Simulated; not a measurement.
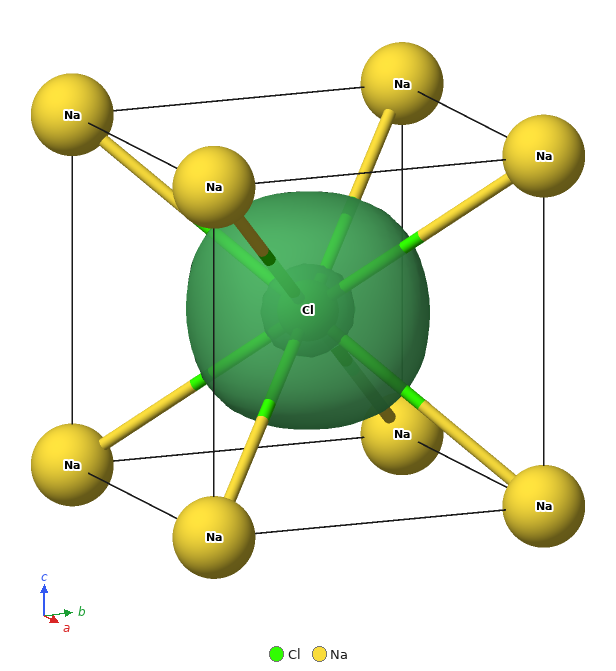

The picture shows: NaCl. Isosurface of the ELF at 0.75 (green), seen slightly off an axis. Only the valence region is drawn (cores and ρ < 0.01 e/Å³ removed). Sticks mark near contacts.

Space group Pm-3m; a structure from a database of computed crystals, not necessarily the ambient phase.

Method: the program Kohn-Sham DFT of a periodic cell, PBE, built-in PAW.

In a PAW calculation such maps are meaningful between the atoms, not at the nuclei.

Describe the localisation domains.

Answer. At this value the surface marks out one region wrapped around Cl (its valence shell), counted in one cell of 2 atoms. Regions shared between cells count once.

Values along the shortest contacts:
Na–Cl (3.03 Å): the ELF peaks at about 0.85 in the valence shell of Cl, 0.8 Å from its nucleus, and is about 0.35 at the midpoint; an ionic contact with no shared pair.

Metal or insulator at this level of theory?

Answer. It is gapped, with a Kohn–Sham gap of 4.0 eV on the k-point mesh (the band edges may lie off the mesh, which would make the gap smaller).

Time and hardware: the PBE single point behind this (2 atoms in its input) took 1.2 s of wall time on 2 threads of Intel Xeon at 2.7 GHz, with a peak memory of 0.31 GiB. The host was shared, so the time is rough. The program was a development build.
